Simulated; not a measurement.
# Band structure of GeSe

Four layers of GeSe; a = 3.820 Å and b = 4.380 Å in the plane. These bands were calculated with the LDA functional (a plane-wave cutoff of 420 eV and 8 × 6 × 1 k-points). Dots are the computed points. Zero is the top of the valence band.

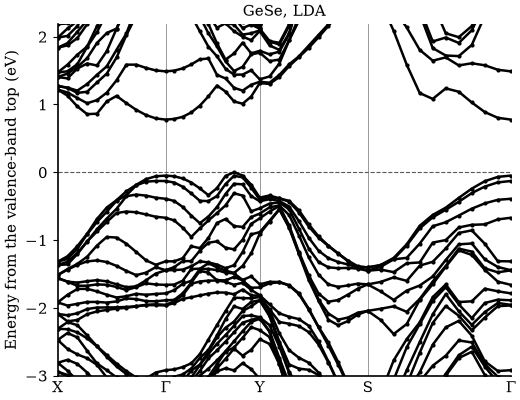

On the lines shown, the highest filled state is between Y and Γ (about 27 % of the way from Y), the lowest empty one at Γ. That makes an indirect gap of 0.78 eV. Vertical transitions start at 0.83 eV, at Γ. Gaps from LDA tend to fall short of measured ones, often by a third or more. The run leaves out spin–orbit coupling, which splits some of these bands by up to a few tenths of an eV.

| point | highest filled (eV) | lowest empty (eV) | difference (eV) |
| --- | --- | --- | --- |
| X | −1.32 | 1.22 | 2.54 |
| Γ | −0.05 | 0.78 | 0.83 |
| Y | −0.37 | 1.32 | 1.69 |
| S | −1.40 | 2.65 | 4.05 |

Some of these levels lie outside the frame of the plot.

Run time: 82 s on 4 threads of Arm Neoverse V2, shared host (SCF, fields at the nuclei and bands, LDA, GeSe, 16 atoms, k-mesh 8×6×1, cutoff 420 eV).
